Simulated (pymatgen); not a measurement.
# Al₂ZnS₄ seen with X-rays and with neutrons

Al₂ZnS₄, trigonal, space group R3m (No. 160), a = 3.688 Å and c = 36.784 Å (computed by DFT). The two patterns below are simulations from the same structure, for Cu Kα radiation (1.5418 Å) and neutrons of 1.1545 Å (without magnetic scattering). The axis d doesn’t depend on the wavelength, so lines of the same planes stand at the same place.

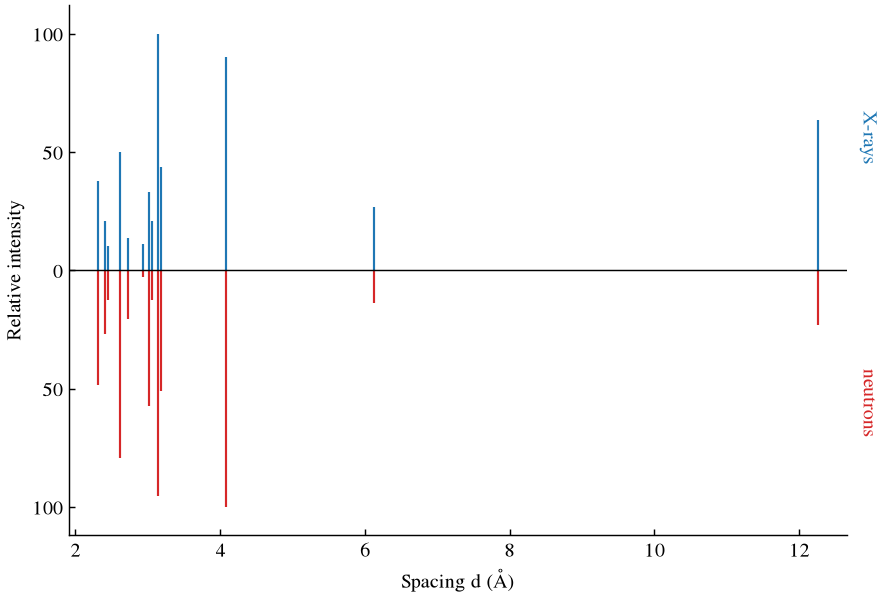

In the range that both cover, (012) (d = 3.147 Å) is the strongest line with X-rays and (009) (d = 4.087 Å) with neutrons. (018) goes from 50 % with X-rays to 79 % with neutrons. (003) goes from 64 % with X-rays to 23 % with neutrons. X-rays scatter from electrons, so Zn with 30 of them outweighs Al with 13, and the atoms' scattering falls off towards small d. Neutrons scatter from nuclei, without such a fall-off, and with scattering lengths that have nothing to do with the number of electrons: 5.7 fm for Zn, 2.8 fm for S and 3.4 fm for Al. The X-ray pattern was computed with B factors of 0.8 to 0.9 Å², the neutron pattern with B factors of 0.2 to 0.4 Å². Both patterns are scaled to their strongest line in the range shown; lines under about 0.5 % are missing. The structure is taken as given: this run doesn't tell whether it is the form that the compound takes at room conditions.

Run times and hardware (pymatgen, Al2ZnS4), all on 1 thread of Arm Neoverse V2, shared host:

| run | wall time |
| --- | --- |
| X-ray powder pattern | 1.3 s |
| neutron powder pattern | 1.2 s |
